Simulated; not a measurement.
# How the atoms of TaSe₂ vibrate

TaSe₂ (space group P6₃/mmc, No. 194), a = 3.417 Å and c = 12.649 Å. Drawn are three of the zone-centre modes. The arrows give direction and relative size of each atom's displacement. Modes computed with PBEsol by linear response, at the computed lattice constants.

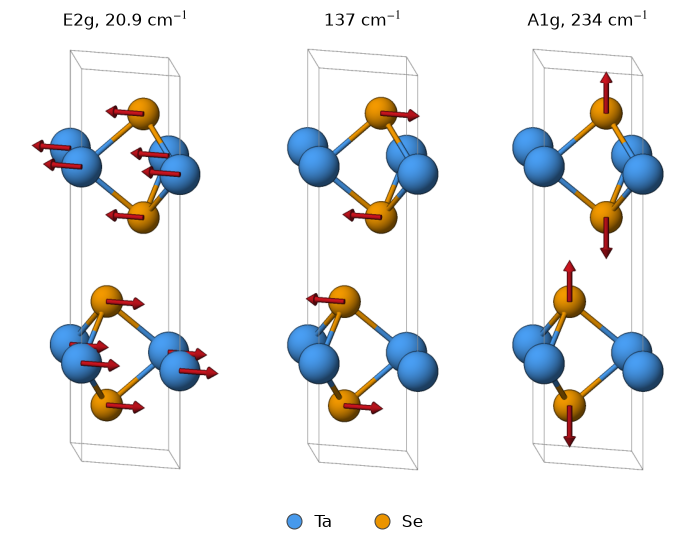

- The E2g mode at 20.9 cm⁻¹ is twofold, so the motion can also point elsewhere; in it Ta has 54 % of the kinetic energy.
- The mode at 137 cm⁻¹ is twofold, so the motion can also point elsewhere; in it the Ta atoms stay at rest and the Se atoms move.
- The A1g mode at 234 cm⁻¹: the Ta atoms stay at rest and the Se atoms move.

Its layers are held together partly by dispersion forces, which PBEsol leaves out, so spacings and soft modes between them are uncertain. Below a transition temperature real TaSe₂ is distorted by a charge-density wave; this is the undistorted cell.

Cost of the run (DFPT phonons, PBEsol, TaSe2, 6 atoms, k-mesh 15×15×4, cutoff 420 eV): 7.8 s of wall time on 1 × NVIDIA GB200 (shared by up to 2 runs) with 16 threads of Arm Neoverse V2, shared host.
